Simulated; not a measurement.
# CaO: one cell under several functionals

How much do pressure and electronic structure of CaO hang on the functional? The cell is held and solved under LDA, PBEsol, r²SCAN. Some runs scale the volume too.

The COD cell was measured well above room temperature, so it is larger than a cold one.

Method: DFT, scalar-relativistic, functionals as named in each step.

### 1 The starting structure

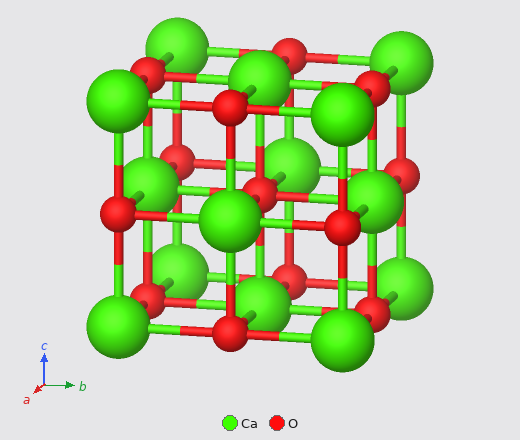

Start, viewed slightly off an axis; calcium green, oxygen red. Atoms on the faces are drawn again on the opposite ones. The cell drawn here is the conventional one.

As a file:

```xyz
2
Lattice="0.0000 2.4490 2.4490 2.4490 0.0000 2.4490 2.4490 2.4490 0.0000" Properties=species:S:1:pos:R:3 pbc="T T T"
Ca    0.0000    0.0000    0.0000
O     2.4490    2.4490    2.4490
```

Atoms are numbered in the order of the input: Ca1, O2.

### 2 LDA, LAPW

Input file input.yaml:

```yaml
crystal:
  lattice:
    - [0.0, 2.449, 2.449]
    - [2.449, 0.0, 2.449]
    - [2.449, 2.449, 0.0]
  atoms:
    - { symbol: Ca, position: [0.0, 0.0, 0.0] }
    - { symbol: O, position: [0.5, 0.5, 0.5] }
kpoints:
  mp_grid: { grid: [11, 11, 11] }
  band_path:
    path:
      - [0.0, 0.0, 0.0]
      - [0.5, 0.0, 0.5]
      - [0.625, 0.25, 0.625]
      - [0.375, 0.375, 0.75]
      - [0.0, 0.0, 0.0]
      - [0.5, 0.5, 0.5]
      - [0.5, 0.25, 0.75]
      - [0.5, 0.0, 0.5]
    npoints: 5
scf:
  occupations: { method: fermi_dirac, width: 0.02 }
hamiltonian:
  xc: lda
  pseudopotentials: { kind: all_electron, lapw: { basis_error: 0.0005 } }
output:
  forces: true
  stress: true
  eigenvalues: true
```

Standard output, cut to the lines that bear on the results:

```text
LAPW: plane waves up to 8.197 Å⁻¹, error target 5.0e-4 eV per atom; small_component_spin mean_spin; O in spheres of 1.187 Å, 6 of its electrons in bands, Dirac shells []; Ca in spheres of 1.262 Å, 18 of its electrons in bands, Dirac shells []
[...]
Pseudopotentials: kind: all_electron
Pseudopotential: Ca, LAPW, valence charge 18, Koelling and Harmon's equation, gaussian nucleus
Pseudopotential: O, LAPW, valence charge 6, Koelling and Harmon's equation, gaussian nucleus
Functional definition: SPW92
[...]
Crystal: 2 atoms, lattice volume = 29.376 Å³
Basis set: ecut = 255.97559723361908 eV, 283 PW (Γ), exchange–correlation at level 2
Bands: 16, of which v1, the nominal top of the filled ones, is band 12 counted from 1 (11 counted from 0)
Symmetry: 48 space group operations
Space group: Fm-3m (ITA 225), of the structure as read, at distance tolerance 3.1e-5 Å
k-points: 56 of 1331
[...]
SCF iter   1: F=—  HF=-20511.820153 eV  |F-HF|=—  |Δ(HF+E_count)|=         —  Δρ=7.44e-2  dr2=2.26e0  ethr=9.44e-3  ⟨swp⟩=2.0  Hψ=5680  notcnv=0
[...]
the basis was enlarged: its passes take 115.4 KiB over the memory plan, 1 of 1 planned eigensolver slots
[...]
SCF iter   8: F=-20510.205539 eV  HF=-20510.205539 eV  |F-HF|=8.10e-9  |Δ(HF+E_count)|=   1.43e-6  Δρ=3.35e-6  dr2=4.60e-9  ethr=9.35e-9  ⟨swp⟩=2.3  Hψ=2767  notcnv=0
[...]
NSCF: frozen V_eff on 36 k-points
SCF converged after 8 iterations
Free energy (F): -20510.205539 eV
[...]
E sigma→0 (E₀):  -20510.205539 eV
Fermi energy:    8.878984 eV
[...]
--- Forces (eV/Å), atoms counted from 1 ---
  atom   1  Ca    -0.00000000     0.00000000     0.00000000
  atom   2  O      0.00000000    -0.00000000    -0.00000000
[...]
--- Stress (GPa, compression-positive) ---
      -11.768496      -0.000000      -0.000000
       -0.000000     -11.768496       0.000000
       -0.000000       0.000000     -11.768496
  P = ⅓ Tr σ = -11.7685 GPa (-117.685 kbar)
--- Band table (eV; the first three rows and the last of 56) ---
  k-point 0: bands = ["-396.0843", "-317.5409", "-317.5409", "-317.5409", "-30.2527", "-11.2831", "-11.2831", "-11.2831", "-7.9850", "7.1163", "7.1163", "7.1163", "11.2408", "13.1040", "13.1040", "13.1040"]
[...]
```

It took 6.4 s on 1 thread, shared host.

In short: pressure -11.77 GPa; gap 3.50 eV, indirect from Γ to X.

### 3 LDA, PAW

Changes to input.yaml since step 2:

```diff
@@ -25,3 +25,3 @@
   xc: lda
-  pseudopotentials: { kind: all_electron, lapw: { basis_error: 0.0005 } }
+  pseudopotentials: { kind: paw }
 output:
@@ -30 +30,2 @@
   eigenvalues: true
+  efg: { contact_densities: true }
```

Standard output, cut to the lines that bear on the results:

```text
[...]
Pseudopotentials: kind: paw
Pseudopotential: Ca, paw, valence charge 10, recommended cutoff 420 eV (normal)
Pseudopotential: O, paw, valence charge 6, recommended cutoff 420 eV (normal)
[... 1 set-up line as earlier in the session ...]
[...]
Crystal: 2 atoms, lattice volume = 29.376 Å³
Basis set: ecut = 420 eV, 537 PW (Γ)
Bands: 12, of which v1, the nominal top of the filled ones, is band 8 counted from 1 (7 counted from 0)
[... 2 set-up lines as earlier in the session ...]
k-points: 56 of 1331
[...]
SCF iter   1: F=—  HF=-2331.524403 eV  |F-HF|=—  |Δ(HF+E_count)|=         —  Δρ=1.56e-2  dr2=7.05e-2  ethr=1.77e-3  ⟨swp⟩=7.0  Hψ=4734  notcnv=0
[...]
SCF iter   6: F=-2331.504935 eV  HF=-2331.504935 eV  |F-HF|=2.00e-9  |Δ(HF+E_count)|=   7.66e-9  Δρ=3.43e-6  dr2=2.31e-9  ethr=1.05e-10  ⟨swp⟩=2.0  Hψ=2140  notcnv=0
[...]
Fermi energy:    8.443122 eV
[...]
--- Forces (eV/Å), atoms counted from 1 ---
  atom   1  Ca    -0.00000000    -0.00000000    -0.00000000
  atom   2  O      0.00000000    -0.00000000     0.00000000
[...]
--- Stress (GPa, compression-positive) ---
      -11.796624       0.000000       0.000000
       -0.000000     -11.796624      -0.000000
       -0.000000      -0.000000     -11.796624
  P = ⅓ Tr σ = -11.7966 GPa (-117.966 kbar)
--- PAW observables at the nuclei: V_zz in 10²¹ V/m², potentials from the cell's mean, atoms counted from 1 ---
  atom   1  Ca V_zz =    +0.000000   η = 0.0000   by run symmetry: forbidden
            electrostatic potential = -2216.061304 V   contact ρ = 40968.129048 e/Å³
  atom   2  O  V_zz =    +0.000000   η = 0.0000   by run symmetry: forbidden
            electrostatic potential = -623.344995 V   contact ρ = 2124.770654 e/Å³
--- Band table (eV; the first three rows and the last of 56) ---
  k-point 0: bands = ["-30.6988", "-11.7331", "-11.7331", "-11.7331", "-8.4235", "6.6795", "6.6795", "6.6795", "10.8010", "12.6667", "12.6667", "12.6667"]
[...]
```

Run time: 2.3 s. Hardware: 1 thread, shared host.

Result: pressure -11.80 GPa; gap 3.50 eV, indirect from Γ to X.

### 4 LDA, LAPW, volume × 0.96

Input file input.yaml:

```yaml
crystal:
  lattice:
    - [0.0, 2.415901348, 2.415901348]
    - [2.415901348, 0.0, 2.415901348]
    - [2.415901348, 2.415901348, 0.0]
  atoms:
    - { symbol: Ca, position: [0.0, 0.0, 0.0] }
    - { symbol: O, position: [0.5, 0.5, 0.5] }
kpoints:
  mp_grid: { grid: [11, 11, 11] }
scf:
  occupations: { method: fermi_dirac, width: 0.02 }
hamiltonian:
  xc: lda
  pseudopotentials: { kind: all_electron, lapw: { basis_error: 0.0005 } }
output:
  forces: true
  stress: true
  eigenvalues: true
```

Standard output, cut to the lines that bear on the results:

```text
LAPW: plane waves up to 8.306 Å⁻¹, error target 5.0e-4 eV per atom; small_component_spin mean_spin; O in spheres of 1.170 Å, 6 of its electrons in bands, Dirac shells []; Ca in spheres of 1.246 Å, 18 of its electrons in bands, Dirac shells []
[...]
[... 4 set-up lines as earlier in the session ...]
[...]
Crystal: 2 atoms, lattice volume = 28.201 Å³
Basis set: ecut = 262.83104541517093 eV, 283 PW (Γ), exchange–correlation at level 2
Bands: 16, of which v1, the nominal top of the filled ones, is band 12 counted from 1 (11 counted from 0)
[... 1 set-up line as earlier in the session ...]
Space group: Fm-3m (ITA 225), of the structure as read, at distance tolerance 3.0e-5 Å
k-points: 56 of 1331
[...]
the basis was enlarged: its passes take 112.6 KiB over the memory plan, 1 of 1 planned eigensolver slots
[...]
SCF iter   8: F=-20510.280136 eV  HF=-20510.280136 eV  |F-HF|=2.34e-9  |Δ(HF+E_count)|=   7.93e-7  Δρ=1.96e-6  dr2=1.31e-9  ethr=5.08e-9  ⟨swp⟩=2.3  Hψ=2767  notcnv=0
[...]
SCF converged after 8 iterations
Free energy (F): -20510.280136 eV
[...]
E sigma→0 (E₀):  -20510.280136 eV
Fermi energy:    9.325615 eV
[...]
--- Forces (eV/Å), atoms counted from 1 ---
  atom   1  Ca    -0.00000000     0.00000000     0.00000000
  atom   2  O      0.00000000     0.00000000    -0.00000000
[...]
--- Stress (GPa, compression-positive) ---
       -8.440114      -0.000000       0.000000
       -0.000000      -8.440114       0.000000
        0.000000       0.000000      -8.440114
  P = ⅓ Tr σ = -8.4401 GPa (-84.401 kbar)
--- Band table (eV; the first three rows and the last of 56) ---
  k-point 0: bands = ["-395.3945", "-316.8503", "-316.8503", "-316.8503", "-29.6320", "-10.6361", "-10.6361", "-10.6361", "-7.6103", "7.5680", "7.5680", "7.5680", "12.0082", "13.6564", "13.6564", "13.6564"]
[...]
```

Run time: 5.3 s. Hardware: 1 thread, shared host.

Result: pressure -8.44 GPa; gap on the k mesh 3.53 eV (an odd mesh misses the zone boundary).

### 5 LDA, PAW, volume × 0.96

Changes to input.yaml since step 4:

```diff
@@ -14,3 +14,3 @@
   xc: lda
-  pseudopotentials: { kind: all_electron, lapw: { basis_error: 0.0005 } }
+  pseudopotentials: { kind: paw }
 output:
@@ -19 +19,2 @@
   eigenvalues: true
+  efg: { contact_densities: true }
```

Standard output, cut to the lines that bear on the results:

```text
[...]
[... 4 set-up lines as earlier in the session ...]
[...]
Crystal: 2 atoms, lattice volume = 28.201 Å³
Basis set: ecut = 420 eV, 537 PW (Γ)
Bands: 12, of which v1, the nominal top of the filled ones, is band 8 counted from 1 (7 counted from 0)
[... 2 set-up lines as earlier in the session ...]
k-points: 56 of 1331
[...]
SCF iter   1: F=—  HF=-2331.598954 eV  |F-HF|=—  |Δ(HF+E_count)|=         —  Δρ=1.60e-2  dr2=7.12e-2  ethr=1.77e-3  ⟨swp⟩=7.3  Hψ=4793  notcnv=0
[...]
SCF iter   6: F=-2331.579711 eV  HF=-2331.579711 eV  |F-HF|=3.33e-9  |Δ(HF+E_count)|=   4.41e-9  Δρ=4.24e-6  dr2=3.86e-9  ethr=1.88e-10  ⟨swp⟩=2.0  Hψ=2180  notcnv=0
[...]
Fermi energy:    8.871392 eV
[...]
--- Forces (eV/Å), atoms counted from 1 ---
  atom   1  Ca    -0.00000000     0.00000000     0.00000000
  atom   2  O      0.00000000    -0.00000000     0.00000000
[...]
--- Stress (GPa, compression-positive) ---
       -8.468874       0.000000      -0.000000
        0.000000      -8.468874       0.000000
        0.000000      -0.000000      -8.468874
  P = ⅓ Tr σ = -8.4689 GPa (-84.689 kbar)
--- PAW observables at the nuclei: V_zz in 10²¹ V/m², potentials from the cell's mean, atoms counted from 1 ---
  atom   1  Ca V_zz =    +0.000000   η = 0.0000   by run symmetry: forbidden
            electrostatic potential = -2216.762913 V   contact ρ = 40968.254270 e/Å³
  atom   2  O  V_zz =    +0.000000   η = 0.0000   by run symmetry: forbidden
            electrostatic potential = -623.855028 V   contact ρ = 2124.611807 e/Å³
--- Band table (eV; the first three rows and the last of 56) ---
  k-point 0: bands = ["-30.0959", "-11.1040", "-11.1040", "-11.1040", "-8.0668", "7.1119", "7.1119", "7.1119", "11.5503", "13.2013", "13.2013", "13.2013"]
[...]
```

Wall time 1.6 s (1 thread, shared host).

Read from it: pressure -8.47 GPa; gap on the k mesh 3.53 eV (an odd mesh misses the zone boundary).

### 6 PBEsol, LAPW

Input file input.yaml:

```yaml
crystal:
  lattice:
    - [0.0, 2.449, 2.449]
    - [2.449, 0.0, 2.449]
    - [2.449, 2.449, 0.0]
  atoms:
    - { symbol: Ca, position: [0.0, 0.0, 0.0] }
    - { symbol: O, position: [0.5, 0.5, 0.5] }
kpoints:
  mp_grid: { grid: [11, 11, 11] }
  band_path:
    path:
      - [0.0, 0.0, 0.0]
      - [0.5, 0.0, 0.5]
      - [0.625, 0.25, 0.625]
      - [0.375, 0.375, 0.75]
      - [0.0, 0.0, 0.0]
      - [0.5, 0.5, 0.5]
      - [0.5, 0.25, 0.75]
      - [0.5, 0.0, 0.5]
    npoints: 5
scf:
  occupations: { method: fermi_dirac, width: 0.02 }
hamiltonian:
  xc: pbesol
  pseudopotentials: { kind: all_electron, lapw: { basis_error: 0.0005 } }
output:
  forces: true
  stress: true
  eigenvalues: true
```

Standard output, cut to the lines that bear on the results:

```text
LAPW: plane waves up to 8.216 Å⁻¹, error target 5.0e-4 eV per atom; small_component_spin mean_spin; O in spheres of 1.184 Å, 6 of its electrons in bands, Dirac shells []; Ca in spheres of 1.265 Å, 18 of its electrons in bands, Dirac shells []
[...]
[... 3 set-up lines as earlier in the session ...]
Functional definition: PBEsol
[...]
Crystal: 2 atoms, lattice volume = 29.376 Å³
Basis set: ecut = 257.15968445595126 eV, 283 PW (Γ), exchange–correlation at level 2
Bands: 16, of which v1, the nominal top of the filled ones, is band 12 counted from 1 (11 counted from 0)
[... 2 set-up lines as earlier in the session ...]
k-points: 56 of 1331
[...]
SCF iter   8: F=-20536.618259 eV  HF=-20536.618259 eV  |F-HF|=5.97e-10  |Δ(HF+E_count)|=   1.25e-5  Δρ=1.68e-6  dr2=7.79e-10  ethr=4.09e-9  ⟨swp⟩=2.4  Hψ=2785  notcnv=0
[...]
NSCF: frozen V_eff on 36 k-points
SCF converged after 8 iterations
Free energy (F): -20536.618259 eV
[...]
E sigma→0 (E₀):  -20536.618259 eV
Fermi energy:    9.166733 eV
[...]
--- Forces (eV/Å), atoms counted from 1 ---
  atom   1  Ca    -0.00000000    -0.00000000    -0.00000000
  atom   2  O      0.00000000    -0.00000000     0.00000000
[...]
--- Stress (GPa, compression-positive) ---
       -7.840688       0.000000       0.000000
        0.000000      -7.840688      -0.000000
        0.000000      -0.000000      -7.840688
  P = ⅓ Tr σ = -7.8407 GPa (-78.407 kbar)
--- Band table (eV; the first three rows and the last of 56) ---
  k-point 0: bands = ["-396.6128", "-317.3135", "-317.3135", "-317.3135", "-30.2558", "-11.1324", "-11.1324", "-11.1324", "-7.9529", "7.3699", "7.3699", "7.3699", "11.5072", "13.4378", "13.4378", "13.4378"]
[...]
```

It took 6.6 s on 1 thread, shared host.

Read from it: pressure -7.84 GPa; gap 3.57 eV, indirect from Γ to X.

### 7 PBEsol, PAW

Changes to input.yaml since step 6:

```diff
@@ -25,3 +25,3 @@
   xc: pbesol
-  pseudopotentials: { kind: all_electron, lapw: { basis_error: 0.0005 } }
+  pseudopotentials: { kind: paw }
 output:
@@ -30 +30,2 @@
   eigenvalues: true
+  efg: { contact_densities: true }
```

Standard output, cut to the lines that bear on the results:

```text
[...]
[... 4 set-up lines as earlier in the session ...]
[...]
Crystal: 2 atoms, lattice volume = 29.376 Å³
Basis set: ecut = 420 eV, 537 PW (Γ), exchange–correlation on 48×48×48 points (8 copies of the dense FFT grid, shifted against one another)
Bands: 12, of which v1, the nominal top of the filled ones, is band 8 counted from 1 (7 counted from 0)
[... 2 set-up lines as earlier in the session ...]
k-points: 56 of 1331
[...]
SCF iter   1: F=—  HF=-2358.057841 eV  |F-HF|=—  |Δ(HF+E_count)|=         —  Δρ=1.33e-2  dr2=4.69e-2  ethr=1.77e-3  ⟨swp⟩=7.0  Hψ=4755  notcnv=0
[...]
Fermi energy:    8.731713 eV
[...]
--- Forces (eV/Å), atoms counted from 1 ---
  atom   1  Ca    -0.00000000     0.00000000    -0.00000000
  atom   2  O      0.00000000     0.00000000    -0.00000000
[...]
--- Stress (GPa, compression-positive) ---
       -7.857932       0.000000       0.000000
        0.000000      -7.857932       0.000000
       -0.000000       0.000000      -7.857932
  P = ⅓ Tr σ = -7.8579 GPa (-78.579 kbar)
--- PAW observables at the nuclei: V_zz in 10²¹ V/m², potentials from the cell's mean, atoms counted from 1 ---
  atom   1  Ca V_zz =    +0.000000   η = 0.0000   by run symmetry: forbidden
            electrostatic potential = -2216.003867 V   contact ρ = 41138.425620 e/Å³
  atom   2  O  V_zz =    -0.000000   η = 0.0000   by run symmetry: forbidden
            electrostatic potential = -623.316179 V   contact ρ = 2143.396003 e/Å³
--- Band table (eV; the first three rows and the last of 56) ---
  k-point 0: bands = ["-30.6913", "-11.5720", "-11.5720", "-11.5720", "-8.3904", "6.9340", "6.9340", "6.9340", "11.0704", "13.0030", "13.0030", "13.0030"]
[...]
```

Run time: 2.1 s. Hardware: 1 thread, shared host.

In short: pressure -7.86 GPa; gap 3.57 eV, indirect from Γ to X.

### 8 r²SCAN, LAPW

Changes to input.yaml since step 7:

```diff
@@ -24,4 +24,4 @@
 hamiltonian:
-  xc: pbesol
-  pseudopotentials: { kind: paw }
+  xc: r2scan
+  pseudopotentials: { kind: all_electron, lapw: { basis_error: 0.0005 } }
 output:
@@ -30,2 +30 @@
   eigenvalues: true
-  efg: { contact_densities: true }
```

Standard output, cut to the lines that bear on the results:

```text
LAPW: plane waves up to 8.206 Å⁻¹, error target 5.0e-4 eV per atom; small_component_spin mean_spin; O in spheres of 1.188 Å, 6 of its electrons in bands, Dirac shells []; Ca in spheres of 1.261 Å, 18 of its electrons in bands, Dirac shells []
[...]
[... 3 set-up lines as earlier in the session ...]
Functional definition: r2SCAN
[...]
Crystal: 2 atoms, lattice volume = 29.376 Å³
Basis set: ecut = 256.56751679500275 eV, 283 PW (Γ), exchange–correlation at level 3
Bands: 16, of which v1, the nominal top of the filled ones, is band 12 counted from 1 (11 counted from 0)
[... 2 set-up lines as earlier in the session ...]
k-points: 56 of 1331
[...]
SCF iter   8: F=-20573.076794 eV  HF=-20573.076794 eV  |F-HF|=6.65e-9  |Δ(HF+E_count)|=   5.92e-6  Δρ=2.33e-6  dr2=7.38e-10  dr2_τ=2.49e-9  ethr=5.42e-9  ⟨swp⟩=3.0  Hψ=3120  notcnv=0
[...]
NSCF: frozen V_eff on 36 k-points
SCF converged after 8 iterations
Free energy (F): -20573.076794 eV
[...]
E sigma→0 (E₀):  -20573.076794 eV
Fermi energy:    9.299969 eV
[...]
--- Forces (eV/Å), atoms counted from 1 ---
  atom   1  Ca    -0.00000000     0.00000000     0.00000000
  atom   2  O      0.00000000    -0.00000000     0.00000000
[...]
--- Stress (GPa, compression-positive) ---
       -6.490770       0.000000       0.000000
        0.000000      -6.490770      -0.000000
        0.000000      -0.000000      -6.490770
  P = ⅓ Tr σ = -6.4908 GPa (-64.908 kbar)
--- Band table (eV; the first three rows and the last of 56) ---
  k-point 0: bands = ["-403.8734", "-321.8852", "-321.8852", "-321.8852", "-32.1429", "-12.0582", "-12.0582", "-12.0582", "-9.1788", "7.1851", "7.1851", "7.1851", "12.1519", "13.8855", "13.8855", "13.8855"]
[...]
```

Run time: 8.5 s. Hardware: 1 thread, shared host.

Result: pressure -6.49 GPa; gap 4.20 eV, indirect from Γ to X.

### 9 r²SCAN, PAW

Changes to input.yaml since step 8:

```diff
@@ -25,3 +25,3 @@
   xc: r2scan
-  pseudopotentials: { kind: all_electron, lapw: { basis_error: 0.0005 } }
+  pseudopotentials: { kind: paw }
 output:
@@ -30 +30,2 @@
   eigenvalues: true
+  efg: { contact_densities: true }
```

Standard output, cut to the lines that bear on the results:

```text
[...]
[... 1 set-up line as earlier in the session ...]
Pseudopotential: Ca, paw, valence charge 10, recommended cutoff 500 eV (meta_gga)
Pseudopotential: O, paw, valence charge 6, recommended cutoff 500 eV (meta_gga)
[... 1 set-up line as earlier in the session ...]
[...]
Crystal: 2 atoms, lattice volume = 29.376 Å³
Basis set: ecut = 500 eV, 725 PW (Γ), exchange–correlation on 108×108×108 points (64 copies of the dense FFT grid, shifted against one another)
Bands: 12, of which v1, the nominal top of the filled ones, is band 8 counted from 1 (7 counted from 0)
[... 2 set-up lines as earlier in the session ...]
k-points: 56 of 1331
[...]
SCF iter   1: F=—  HF=-2393.989818 eV  |F-HF|=—  |Δ(HF+E_count)|=         —  Δρ=1.11e-2  dr2=4.59e-2  dr2_τ=5.48e-2  ethr=1.77e-3  ⟨swp⟩=7.2  Hψ=4864  notcnv=0
[...]
Fermi energy:    8.865989 eV
[...]
--- Forces (eV/Å), atoms counted from 1 ---
  atom   1  Ca    -0.00000000     0.00000000    -0.00000000
  atom   2  O      0.00000000    -0.00000000    -0.00000000
[...]
--- Stress (GPa, compression-positive) ---
       -6.501841       0.000000      -0.000000
        0.000000      -6.501841      -0.000000
        0.000000      -0.000000      -6.501841
  P = ⅓ Tr σ = -6.5018 GPa (-65.018 kbar)
--- PAW observables at the nuclei: V_zz in 10²¹ V/m², potentials from the cell's mean, atoms counted from 1 ---
  atom   1  Ca V_zz =    +0.000000   η = 0.0000   by run symmetry: forbidden
            electrostatic potential = -2215.525289 V   contact ρ = 41204.005306 e/Å³
  atom   2  O  V_zz =    -0.000000   η = 0.0000   by run symmetry: forbidden
            electrostatic potential = -623.971026 V   contact ρ = 2151.625215 e/Å³
--- Band table (eV; the first three rows and the last of 56) ---
  k-point 0: bands = ["-32.5555", "-12.4814", "-12.4814", "-12.4814", "-9.6115", "6.7508", "6.7508", "6.7508", "11.7190", "13.4530", "13.4530", "13.4530"]
[...]
```

Run time: 4.1 s. Hardware: 1 thread, shared host.

Result: pressure -6.50 GPa; gap 4.20 eV, indirect from Γ to X.

### 10 Comparison

| run | pressure (GPa) | gap on the k mesh (eV) | SCF cycles, all passes |
| --- | --- | --- | --- |
| LDA, LAPW | -11.77 | 3.54 | 8 |
| LDA, PAW | -11.80 | 3.54 | 6 |
| LDA, LAPW, volume × 0.96 | -8.44 | 3.53 | 8 |
| LDA, PAW, volume × 0.96 | -8.47 | 3.53 | 6 |
| PBEsol, LAPW | -7.84 | 3.60 | 8 |
| PBEsol, PAW | -7.86 | 3.61 | 6 |
| r²SCAN, LAPW | -6.49 | 4.24 | 8 |
| r²SCAN, PAW | -6.50 | 4.24 | 6 |

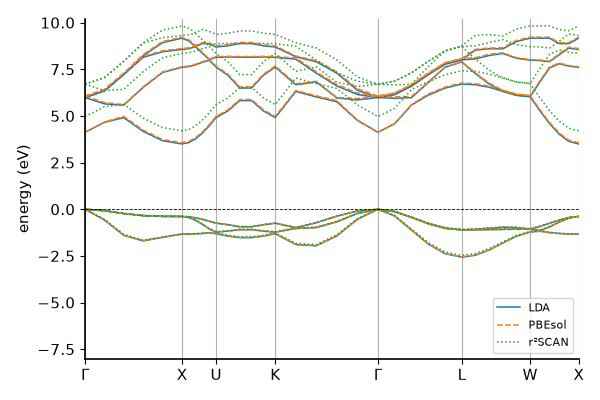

The leg U–K joins two equivalent points. Bands of 3 runs (LDA; PBEsol; r²SCAN) drawn together, counted from each run's valence-band top.

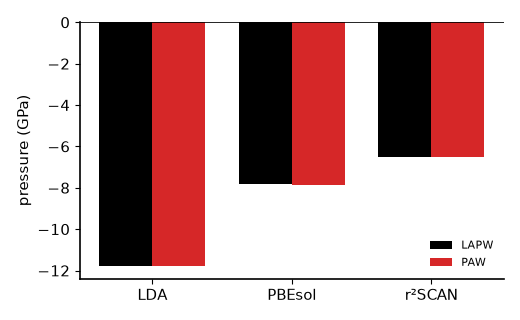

Pressure at the given cell by functional.

### 11 Summary of results

| quantity | value |
| --- | --- |
| pressure, LDA (LAPW) | -11.77 GPa |
| pressure, PBEsol (LAPW) | -7.84 GPa |
| pressure, r²SCAN (LAPW) | -6.49 GPa |
| pressure, LDA, LAPW, volume × 0.96 | -8.44 GPa |
| gap, LDA | 3.50 eV |
| gap, PBEsol | 3.57 eV |
| gap, r²SCAN | 4.20 eV |

At the same cell the pressure rises in the order LDA (-11.8 GPa) < PBEsol (-7.8 GPa) < r²SCAN (-6.5 GPa) (LAPW): the lower it is, the smaller the cell that the functional wants. Gaps: LDA 3.50, PBEsol 3.57, r²SCAN 4.20 eV. These are Kohn-Sham gaps; semilocal ones mostly lie below the measured gap. Over the pairs set side by side here (LDA, LDA, PBEsol, r²SCAN), PAW stays within 0.03 GPa of LAPW.
